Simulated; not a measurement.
# C3H5B: one molecule under many settings

Aim: run C3H5B under a spread of inputs, and see what each costs and gives.

Method: the settings change from run to run; program: unnamed code, Gaussian basis.

## 1. The geometry

The geometry comes from an earlier relaxation with PBE0-D4 in a triple-zeta def2 set; it is a stationary point, not always the lowest conformer.

9 atoms, charge 0, spin multiplicity 1.

Atoms are counted from 1 here; the program's logs count them from 0.

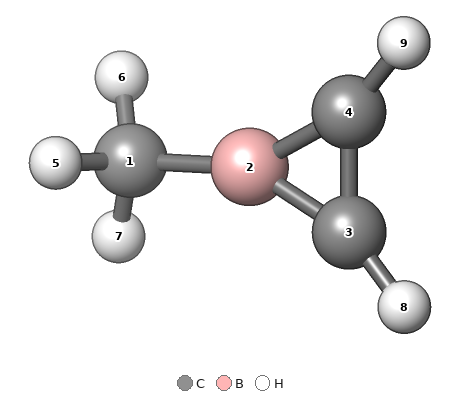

The structure; carbon grey, boron pink, hydrogen white; atoms are numbered from 1 in the order of the file.

## 2. CAM-B3LYP/def2-TZVPD

This run has D3(BJ) dispersion.

Contents of in.yaml:

```yaml
crystal:
  periodic: [false, false, false]
  atoms:
    - {symbol: C, position_ang: [0.385914, 1.191634, -0.773533]}
    - {symbol: B, position_ang: [0.006984, -0.062633, 0.056909]}
    - {symbol: C, position_ang: [0.180215, -1.468050, 0.463893]}
    - {symbol: C, position_ang: [-0.841485, -0.789427, 1.017701]}
    - {symbol: H, position_ang: [-0.183578, 1.173975, -1.709848]}
    - {symbol: H, position_ang: [0.127472, 2.123856, -0.266936]}
    - {symbol: H, position_ang: [1.442851, 1.216126, -1.045989]}
    - {symbol: H, position_ang: [0.607392, -2.461377, 0.511940]}
    - {symbol: H, position_ang: [-1.637264, -0.970403, 1.728662]}
basis:
  gaussian: {orbitals: def2-TZVPD}
hamiltonian: {xc: {name: CAM-B3LYP}, dispersion: d3bj}
output: {forces: true}
```

The run is started by

```sh
> dft run in.yaml --threads 2 --pin off --events-out ev --progress --plain --max-ram 4352MiB
```

Standard output (excerpt; [...] marks lines left out):

```text
Functional definition: CAM-B3LYP
  name "CAM-B3LYP"
  cite "Yanai, Tew & Handy, Chem. Phys. Lett. 393, 51 (2004) doi:10.1016/j.cplett.2004.06.011"
  cite "Iikura, Tsuneda, Yanai & Hirao, J. Chem. Phys. 115, 3540 (2001) doi:10.1063/1.1383587"
  cite "Becke, Phys. Rev. A 38, 3098 (1988) doi:10.1103/PhysRevA.38.3098"
  cite "Lee, Yang & Parr, Phys. Rev. B 37, 785 (1988) doi:10.1103/PhysRevB.37.785"
  cite "Vosko, Wilk & Nusair, Can. J. Phys. 58, 1200 (1980) doi:10.1139/p80-159"
[...]
  # Exact exchange under (alpha + beta erf(omega r))/r, Becke's under what is left of 1/r.
[...]
942 factors; their error is unknown
439 factors; integrals over basis functions are off by at most 9.9e-6 eV
[...]
mean field -3866.41534504 eV, -142.0881431798 hartree, gradient 2.6e-5 eV, S^2 0.000000; 0 other end points of the search recorded, 0 dependent functions left out
[...]
reference -3866.41548101 eV, -142.0881481764 hartree; 14, 14 occupied and 179, 179 virtual orbitals, 942 factors
Total energy: -3866.52206680 eV, -142.0920651320 hartree
Atom 0 at     0.385914     1.191634    -0.773533 Å, force    -0.006411     0.027106    -0.039103 eV/Å
Atom 1 at     0.006984    -0.062633     0.056909 Å, force    -0.071278    -0.225747     0.147145 eV/Å
Atom 2 at     0.180215    -1.468050     0.463893 Å, force    -0.147026     0.189286     0.046187 eV/Å
Atom 3 at    -0.841485    -0.789427     1.017701 Å, force     0.197045    -0.037953    -0.140342 eV/Å
Atom 4 at    -0.183578     1.173975    -1.709848 Å, force     0.037148     0.006119     0.053363 eV/Å
Atom 5 at     0.127472     2.123856    -0.266936 Å, force     0.022881    -0.054353    -0.028405 eV/Å
Atom 6 at     1.442851     1.216126    -1.045989 Å, force    -0.061548     0.003136     0.021486 eV/Å
Atom 7 at     0.607392    -2.461377     0.511940 Å, force    -0.049317     0.088905     0.004335 eV/Å
Atom 8 at    -1.637264    -0.970403     1.728662 Å, force     0.078505     0.003500    -0.064665 eV/Å
Dipole moment:    -0.035315    -0.090091     0.048413 e Å
```

Run time: 3.6 s. Hardware: 2 threads of Intel Xeon Platinum 8375C at 2.90GHz, shared host; peak memory 0.46 GiB.

Largest force 0.279 eV/Å, dipole 0.52 D.

## 3. wB97X/def2-TZVP

Options: charge +1, multiplicity 2, restricted open-shell orbitals, atoms shaken by 0.08 Å, a grid of angular degree 11.

Contents of in.yaml:

```yaml
crystal:
  periodic: [false, false, false]
  atoms:
    - {symbol: C, position_ang: [0.407840, 1.246340, -0.707455]}
    - {symbol: B, position_ang: [-0.098866, -0.212392, 0.151619]}
    - {symbol: C, position_ang: [0.172342, -1.570056, 0.546685]}
    - {symbol: C, position_ang: [-0.757036, -0.881279, 1.158726]}
    - {symbol: H, position_ang: [-0.328396, 1.230272, -1.735332]}
    - {symbol: H, position_ang: [0.145976, 2.088302, -0.319397]}
    - {symbol: H, position_ang: [1.444692, 1.145939, -1.074798]}
    - {symbol: H, position_ang: [0.576753, -2.484422, 0.624970]}
    - {symbol: H, position_ang: [-1.746878, -0.988528, 1.620998]}
basis:
  gaussian: {orbitals: def2-TZVP, final_grid: {core_spheres: 5, valence_spheres: 4, degree: 11}}
total_charge: 1
magnetization: {spin_polarized: false, initial_magnetization: 1}
hamiltonian: {xc: {name: wB97X}}
```

The command is unchanged.

Standard output (excerpt; [...] marks lines left out):

```text
Functional definition: wB97X
  name "wB97X"
  cite "Chai & Head-Gordon, J. Chem. Phys. 128, 084106 (2008) doi:10.1063/1.2834918"
  cite "Becke, J. Chem. Phys. 107, 8554 (1997) doi:10.1063/1.475007"
[...]
  # The coefficients of nought are those of the uniform gas.
[...]
      + exact_x_lr(omega)
[...]
      + integral(e_c_pw_opposite_spin*poly(b97_u_opposite, 1, cos1, cos2, cos3, cos4))
929 factors; their error is unknown
268 factors; integrals over basis functions are off by at most 9.4e-6 eV
[...]
mean field -3855.70199305 eV, -141.6944347559 hartree, gradient 2.6e-5 eV, S^2 0.750000; 2 other end points of the search recorded, 0 dependent functions left out
reference -3855.70196319 eV, -141.6944336585 hartree; 14, 13 occupied and 140, 141 virtual orbitals, 929 factors
Total energy: -3855.70196319 eV, -141.6944336585 hartree
```

It took 4.5 s on 2 threads of Intel Xeon Platinum 8375C at 2.90GHz, shared host.

## 4. r2SCANh/cc-pVDZ

This run has charge +1, multiplicity 2, atoms shaken by 0.08 Å, D3(BJ) dispersion.

Contents of in.yaml:

```yaml
crystal:
  periodic: [false, false, false]
  atoms:
    - {symbol: C, position_ang: [0.315313, 1.136313, -0.845028]}
    - {symbol: B, position_ang: [-0.035128, -0.022896, 0.041139]}
    - {symbol: C, position_ang: [0.315095, -1.429729, 0.502907]}
    - {symbol: C, position_ang: [-0.851210, -0.730038, 1.040732]}
    - {symbol: H, position_ang: [-0.117350, 1.195398, -1.704502]}
    - {symbol: H, position_ang: [0.225539, 1.942217, -0.158817]}
    - {symbol: H, position_ang: [1.393798, 1.079966, -0.941017]}
    - {symbol: H, position_ang: [0.722085, -2.605433, 0.495719]}
    - {symbol: H, position_ang: [-1.644305, -0.993146, 1.760761]}
basis:
  gaussian: {orbitals: cc-pVDZ}
total_charge: 1
magnetization: {spin_polarized: true, initial_magnetization: 1}
hamiltonian: {xc: {name: r2SCANh}, dispersion: d3bj}
```

Launched as before.

Standard output (excerpt; [...] marks lines left out):

```text
Warning: the engine holds no damping parameters fitted to this dispersion correction and functional, so the run takes those fitted to r2scanh beside the three-body term, which d3bj leaves out (hamiltonian.dispersion, under Limitations)
Functional definition: r2SCANh
  name "r2SCANh"
  cite "Bursch, Neugebauer, Ehlert & Grimme, J. Chem. Phys. 156, 134105 (2022) doi:10.1063/5.0086040"
  cite "Furness, Kaplan, Ning, Perdew & Sun, J. Phys. Chem. Lett. 11, 8208 (2020) doi:10.1021/acs.jpclett.0c02405"
  cite "Furness, Kaplan, Ning, Perdew & Sun, J. Phys. Chem. Lett. 11, 9248 (2020) doi:10.1021/acs.jpclett.0c03077"
  parent r2scan
[...]
984 factors; their error is unknown
[...]
mean field -3853.83638811 eV, -141.6258750388 hartree, gradient 1.5e-5 eV, S^2 0.758412; 4 other end points of the search recorded, 0 dependent functions left out
reference -3853.83639690 eV, -141.6258753619 hartree; 14, 13 occupied and 67, 68 virtual orbitals, 984 factors
Total energy: -3853.87698796 eV, -141.6273670558 hartree
```

Run time: 3.6 s. Hardware: 2 threads of Intel Xeon Platinum 8375C at 2.90GHz, shared host.

⟨S²⟩ 0.758.

## 5. revPBE0/6-31G*

Set apart from the defaults: finite nuclei.

Contents of in.yaml:

```yaml
crystal:
  periodic: [false, false, false]
  atoms:
    - {symbol: C, position_ang: [0.385914, 1.191634, -0.773533]}
    - {symbol: B, position_ang: [0.006984, -0.062633, 0.056909]}
    - {symbol: C, position_ang: [0.180215, -1.468050, 0.463893]}
    - {symbol: C, position_ang: [-0.841485, -0.789427, 1.017701]}
    - {symbol: H, position_ang: [-0.183578, 1.173975, -1.709848]}
    - {symbol: H, position_ang: [0.127472, 2.123856, -0.266936]}
    - {symbol: H, position_ang: [1.442851, 1.216126, -1.045989]}
    - {symbol: H, position_ang: [0.607392, -2.461377, 0.511940]}
    - {symbol: H, position_ang: [-1.637264, -0.970403, 1.728662]}
basis:
  gaussian: {orbitals: "6-31G*", nuclear_model: gaussian}
hamiltonian: {xc: {name: revPBE0}}
output: {forces: true}
```

Same command.

Standard output (excerpt; [...] marks lines left out):

```text
Functional definition: revPBE0
  name "revPBE0"
  cite "Zhang & Yang, Phys. Rev. Lett. 80, 890 (1998) doi:10.1103/PhysRevLett.80.890"
  cite "Adamo & Barone, J. Chem. Phys. 110, 6158 (1999) doi:10.1063/1.478522"
  cite "Perdew, Burke & Ernzerhof, Phys. Rev. Lett. 77, 3865 (1996) doi:10.1103/PhysRevLett.77.3865"
[...]
730 factors; integrals over basis functions are off by at most 5.9e-4 eV
[...]
mean field -3865.84887797 eV, -142.0673258990 hartree, gradient 8.8e-6 eV, S^2 0.000000; 0 other end points of the search recorded, 0 dependent functions left out
[...]
reference -3865.84889706 eV, -142.0673266005 hartree; 14, 14 occupied and 56, 56 virtual orbitals, 730 factors
Total energy: -3865.84889706 eV, -142.0673266005 hartree
Atom 0 at     0.385914     1.191634    -0.773533 Å, force     0.022947     0.133824    -0.114289 eV/Å
Atom 1 at     0.006984    -0.062633     0.056909 Å, force     0.060090     0.158869    -0.084909 eV/Å
Atom 2 at     0.180215    -1.468050     0.463893 Å, force     0.298852    -0.377266    -0.093190 eV/Å
Atom 3 at    -0.841485    -0.789427     1.017701 Å, force    -0.391863     0.083258     0.280991 eV/Å
Atom 4 at    -0.183578     1.173975    -1.709848 Å, force    -0.047527     0.015549    -0.100217 eV/Å
Atom 5 at     0.127472     2.123856    -0.266936 Å, force    -0.016463     0.111091     0.050288 eV/Å
Atom 6 at     1.442851     1.216126    -1.045989 Å, force     0.118901     0.017380    -0.029882 eV/Å
Atom 7 at     0.607392    -2.461377     0.511940 Å, force     0.057426    -0.124168     0.002150 eV/Å
Atom 8 at    -1.637264    -0.970403     1.728662 Å, force    -0.102361    -0.018538     0.089058 eV/Å
Dipole moment:    -0.039211    -0.094486     0.047481 e Å
```

Wall time 0.9 s (2 threads of Intel Xeon Platinum 8375C at 2.90GHz, shared host).

Largest force 0.490 eV/Å, dipole 0.54 D.

## 6. RPA/def2-mTZVPP

Set apart from the defaults: charge +1, multiplicity 2, atoms shaken by 0.03 Å, a point charge of 2.00 e beside it, relativity set to none.

Contents of in.yaml:

```yaml
crystal:
  periodic: [false, false, false]
  atoms:
    - {symbol: C, position_ang: [0.399794, 1.189226, -0.817815]}
    - {symbol: B, position_ang: [-0.032480, -0.125548, 0.040122]}
    - {symbol: C, position_ang: [0.153885, -1.441101, 0.464994]}
    - {symbol: C, position_ang: [-0.837807, -0.759020, 1.008874]}
    - {symbol: H, position_ang: [-0.189283, 1.208568, -1.694276]}
    - {symbol: H, position_ang: [0.120507, 2.119940, -0.316346]}
    - {symbol: H, position_ang: [1.397437, 1.184364, -1.039861]}
    - {symbol: H, position_ang: [0.634544, -2.427390, 0.505949]}
    - {symbol: H, position_ang: [-1.672449, -1.006170, 1.732173]}
basis:
  gaussian: {orbitals: def2-mTZVPP, point_charges: [{charge: 2.00, position_ang: [5.062, 0.534, -0.205]}]}
total_charge: 1
magnetization: {spin_polarized: true, initial_magnetization: 1}
hamiltonian: {xc: {name: HF}, pseudopotentials: {relativity: none}}
correlation: {method: rpa}
```

Launched as before.

Standard output (excerpt; [...] marks lines left out):

```text
Functional definition: HF
  name "HF"
  cite "Fock, Z. Phys. 61, 126 (1930) doi:10.1007/BF01340294"
  parent pbe
[...]
940 factors; integrals over basis functions are off by at most 1.4e-3 eV
[...]
mean field -3827.01544094 eV, -140.6402234105 hartree, gradient 3.4e-6 eV, S^2 0.770337; 12 other end points of the search recorded, 0 dependent functions left out
4 core orbitals not correlated: weight in the atoms' cores, before any rotation towards them, 1.000 or more for the frozen orbitals, at most 0.000 for the correlated occupied ones
reference -3827.01544094 eV, -140.6402234105 hartree; 10, 9 occupied and 87, 88 virtual orbitals, 940 factors
Total energy: -3842.22365267 eV, -141.1991148829 hartree
```

It took 6 s on 2 threads of Intel Xeon Platinum 8375C at 2.90GHz, shared host.

⟨S²⟩ 0.770.

## 7. LC-wPBE/cc-pVTZ-DK

This run has high accuracy.

Contents of in.yaml:

```yaml
crystal:
  periodic: [false, false, false]
  atoms:
    - {symbol: C, position_ang: [0.385914, 1.191634, -0.773533]}
    - {symbol: B, position_ang: [0.006984, -0.062633, 0.056909]}
    - {symbol: C, position_ang: [0.180215, -1.468050, 0.463893]}
    - {symbol: C, position_ang: [-0.841485, -0.789427, 1.017701]}
    - {symbol: H, position_ang: [-0.183578, 1.173975, -1.709848]}
    - {symbol: H, position_ang: [0.127472, 2.123856, -0.266936]}
    - {symbol: H, position_ang: [1.442851, 1.216126, -1.045989]}
    - {symbol: H, position_ang: [0.607392, -2.461377, 0.511940]}
    - {symbol: H, position_ang: [-1.637264, -0.970403, 1.728662]}
basis:
  gaussian: {orbitals: cc-pVTZ-DK}
hamiltonian: {xc: {name: LC-wPBE}}
accuracy: high
```

Launched as before.

Standard output (excerpt; [...] marks lines left out):

```text
Functional definition: LC-wPBE
  name "LC-wPBE"
  cite "Vydrov & Scuseria, J. Chem. Phys. 125, 234109 (2006) doi:10.1063/1.2409292"
  cite "Heyd & Scuseria, J. Chem. Phys. 120, 7274 (2004) doi:10.1063/1.1668634"
  cite "Ernzerhof & Perdew, J. Chem. Phys. 109, 3313 (1998) doi:10.1063/1.476928"
  cite "Perdew, Burke & Ernzerhof, Phys. Rev. Lett. 77, 3865 (1996) doi:10.1103/PhysRevLett.77.3865"
  parent pbe
[...]
3308 factors; integrals over basis functions are off by at most 3.4e-9 eV
633 factors; integrals over basis functions are off by at most 2.5e-9 eV
[...]
mean field -3867.32028711 eV, -142.1213991874 hartree, gradient 5.5e-9 eV, S^2 0.000000; 0 other end points of the search recorded, 0 dependent functions left out
reference -3867.32028711 eV, -142.1213991874 hartree; 14, 14 occupied and 176, 176 virtual orbitals, 3308 factors
Total energy: -3867.32028711 eV, -142.1213991874 hartree
Relativity: scalar
```

Run time: 8.5 s. Hardware: 2 threads of Intel Xeon Platinum 8375C at 2.90GHz, shared host; peak memory 0.96 GiB.

## 8. B2PLYP/cc-pVTZ

Changes to in.yaml since step 7:

```diff
@@ -13,4 +13,4 @@
 basis:
-  gaussian: {orbitals: cc-pVTZ-DK}
-hamiltonian: {xc: {name: LC-wPBE}}
-accuracy: high
+  gaussian: {orbitals: cc-pVTZ}
+hamiltonian: {xc: {name: B2PLYP}}
+output: {forces: true}
```

The command is unchanged.

Standard output (excerpt; [...] marks lines left out):

```text
Functional definition: B2PLYP
  name "B2PLYP"
  cite "Grimme, J. Chem. Phys. 124, 034108 (2006) doi:10.1063/1.2148954"
  cite "Becke, Phys. Rev. A 38, 3098 (1988) doi:10.1103/PhysRevA.38.3098"
  cite "Lee, Yang & Parr, Phys. Rev. B 37, 785 (1988) doi:10.1103/PhysRevB.37.785"
[...]
1068 factors; integrals over basis functions are off by at most 9.2e-4 eV
[...]
mean field -3859.87216138 eV, -141.8476856154 hartree, gradient 5.1e-6 eV, S^2 0.000000; 0 other end points of the search recorded, 0 dependent functions left out
4 core orbitals not correlated: weight in the atoms' cores, before any rotation towards them, 1.000 or more for the frozen orbitals, at most 0.000 for the correlated occupied ones
reference -3859.87231269 eV, -141.8476911761 hartree; 10, 10 occupied and 176, 176 virtual orbitals, 1068 factors
second order -19.07092169 eV of doubles, -0.00000000 eV of singles
[...]
Total energy: -3865.02146155 eV, -142.0369189063 hartree
Atom 0 at     0.385914     1.191634    -0.773533 Å, force     0.034964     0.154957    -0.119782 eV/Å
Atom 1 at     0.006984    -0.062633     0.056909 Å, force     0.016533     0.042275    -0.020093 eV/Å
Atom 2 at     0.180215    -1.468050     0.463893 Å, force     0.268830    -0.339326    -0.082863 eV/Å
Atom 3 at    -0.841485    -0.789427     1.017701 Å, force    -0.351886     0.074542     0.253482 eV/Å
Atom 4 at    -0.183578     1.173975    -1.709848 Å, force     0.053246     0.009882     0.075870 eV/Å
Atom 5 at     0.127472     2.123856    -0.266936 Å, force     0.033361    -0.082043    -0.048873 eV/Å
Atom 6 at     1.442851     1.216126    -1.045989 Å, force    -0.097238     0.007064     0.028042 eV/Å
Atom 7 at     0.607392    -2.461377     0.511940 Å, force    -0.057107     0.118556    -0.000660 eV/Å
Atom 8 at    -1.637264    -0.970403     1.728662 Å, force     0.099297     0.014093    -0.085121 eV/Å
Dipole moment:    -0.035932    -0.092513     0.050191 e Å
```

Wall time 7.5 s (2 threads of Intel Xeon Platinum 8375C at 2.90GHz, shared host); peak memory 0.59 GiB.

Largest force 0.441 eV/Å, dipole 0.53 D.

## 9. B2GP-PLYP/6-31++G**

Set apart from the defaults: the search for lower states set to light.

Changes to in.yaml since step 8:

```diff
@@ -13,4 +13,5 @@
 basis:
-  gaussian: {orbitals: cc-pVTZ}
-hamiltonian: {xc: {name: B2PLYP}}
+  gaussian: {orbitals: "6-31++G**"}
+hamiltonian: {xc: {name: B2GP-PLYP}}
+scf: {lower_state_search: light}
 output: {forces: true}
```

The command is unchanged.

Standard output (excerpt; [...] marks lines left out):

```text
Functional definition: B2GP-PLYP
  name "B2GP-PLYP"
  cite "Karton, Tarnopolsky, Lamère, Schatz & Martin, J. Phys. Chem. A 112, 12868 (2008) doi:10.1021/jp801805p"
  cite "Becke, Phys. Rev. A 38, 3098 (1988) doi:10.1103/PhysRevA.38.3098"
  cite "Lee, Yang & Parr, Phys. Rev. B 37, 785 (1988) doi:10.1103/PhysRevB.37.785"
[...]
955 factors; integrals over basis functions are off by at most 1.2e-3 eV
[...]
mean field -3856.65198183 eV, -141.7293461998 hartree, gradient 5.1e-6 eV, S^2 0.000000; 0 other end points of the search recorded, 0 dependent functions left out
4 core orbitals not correlated: weight in the atoms' cores, before any rotation towards them, 1.000 or more for the frozen orbitals, at most 0.000 for the correlated occupied ones
reference -3856.65213734 eV, -141.7293519146 hartree; 10, 10 occupied and 92, 92 virtual orbitals, 955 factors
second order -15.27676745 eV of doubles, -0.00000000 eV of singles
[...]
Total energy: -3862.15177363 eV, -141.9314598203 hartree
Atom 0 at     0.385914     1.191634    -0.773533 Å, force     0.026848     0.194589    -0.176439 eV/Å
Atom 1 at     0.006984    -0.062633     0.056909 Å, force     0.061030     0.142208    -0.063473 eV/Å
Atom 2 at     0.180215    -1.468050     0.463893 Å, force     0.478405    -0.550559    -0.174892 eV/Å
Atom 3 at    -0.841485    -0.789427     1.017701 Å, force    -0.603156     0.169735     0.411130 eV/Å
Atom 4 at    -0.183578     1.173975    -1.709848 Å, force     0.039130     0.004609     0.057322 eV/Å
Atom 5 at     0.127472     2.123856    -0.266936 Å, force     0.027928    -0.059610    -0.022039 eV/Å
Atom 6 at     1.442851     1.216126    -1.045989 Å, force    -0.061907     0.001140     0.030744 eV/Å
Atom 7 at     0.607392    -2.461377     0.511940 Å, force    -0.034843     0.082934    -0.003864 eV/Å
Atom 8 at    -1.637264    -0.970403     1.728662 Å, force     0.066565     0.014955    -0.058488 eV/Å
Dipole moment:    -0.038411    -0.096839     0.051216 e Å
```

Wall time 3.8 s (2 threads of Intel Xeon Platinum 8375C at 2.90GHz, shared host).

Largest force 0.750 eV/Å, dipole 0.56 D.

## 10. rPW86-PBE/def2-TZVPD

This run has rVV10 dispersion.

Changes to in.yaml since step 9:

```diff
@@ -13,5 +13,3 @@
 basis:
-  gaussian: {orbitals: "6-31++G**"}
-hamiltonian: {xc: {name: B2GP-PLYP}}
-scf: {lower_state_search: light}
-output: {forces: true}
+  gaussian: {orbitals: def2-TZVPD}
+hamiltonian: {xc: {name: rPW86-PBE}, dispersion: rvv10}
```

The command is unchanged.

Standard output (excerpt; [...] marks lines left out):

```text
Functional definition: rPW86-PBE+rVV10
  name "rPW86-PBE+rVV10"
  cite "Murray, Lee & Langreth, J. Chem. Theory Comput. 5, 2754 (2009) doi:10.1021/ct900365q"
  cite "Perdew, Burke & Ernzerhof, Phys. Rev. Lett. 77, 3865 (1996) doi:10.1103/PhysRevLett.77.3865"
  cite "Vydrov & Van Voorhis, J. Chem. Phys. 133, 244103 (2010) doi:10.1063/1.3521275"
  cite "Sabatini, Gorni & de Gironcoli, Phys. Rev. B 87, 041108(R) (2013) doi:10.1103/PhysRevB.87.041108"
  parent "pbe"
[...]
942 factors; their error is unknown
[...]
mean field -3875.29078840 eV, -142.4143097073 hartree, gradient 3.0e-5 eV, S^2 0.000000; 0 other end points of the search recorded, 0 dependent functions left out
reference -3875.29090734 eV, -142.4143140782 hartree; 14, 14 occupied and 179, 179 virtual orbitals, 942 factors
Total energy: -3875.29090734 eV, -142.4143140782 hartree
```

It took 6.5 s on 2 threads of Intel Xeon Platinum 8375C at 2.90GHz, shared host.

## 11. The runs in one table

```tsv
level	charge	multiplicity	geometry	functions	energy (eV)	time
CAM-B3LYP/def2-TZVPD	0	1	relaxed	193	-3866.522	3.6 s
wB97X/def2-TZVP	1	2	shaken	154	-3855.702	4.5 s
r2SCANh/cc-pVDZ	1	2	shaken	81	-3853.877	3.6 s
revPBE0/6-31G*	0	1	relaxed	70	-3865.849	0.9 s
RPA/def2-mTZVPP	1	2	shaken, point charge	101	-3842.224	6 s
LC-wPBE/cc-pVTZ-DK	0	1	relaxed	190	-3867.320	8.5 s
B2PLYP/cc-pVTZ	0	1	relaxed	190	-3865.021	7.5 s
B2GP-PLYP/6-31++G**	0	1	relaxed	106	-3862.152	3.8 s
rPW86-PBE/def2-TZVPD	0	1	relaxed	193	-3875.291	6.5 s
```

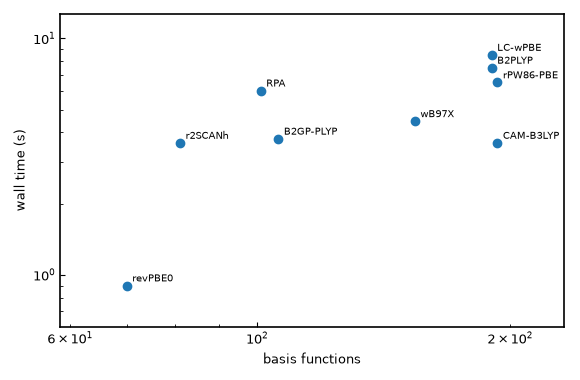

Wall time against the number of basis functions (shared host).

## 12. Results

| quantity | value |
| --- | --- |
| runs | 9 |
| quickest | revPBE0/6-31G*, 0.9 s |
| slowest | LC-wPBE/cc-pVTZ-DK, 8.5 s |
| spread of total energies, same state and geometry | 13.1 eV |
| dipole, same state and geometry | 0.52 to 0.56 D |

**Reading.** LC-wPBE/cc-pVTZ-DK took 9 times as long as revPBE0/6-31G*. The jobs differ in tasks and options as well as level. The totals spread over 13 eV; they can't be compared across methods or bases. At the PBE0-D4/def2-TZVP geometry and in the same state, runs without warnings or point charges leave forces up to 0.75 eV/Å (B2GP-PLYP/6-31++G**). At that geometry and state the dipole changes by 7 % between the lowest and highest value.
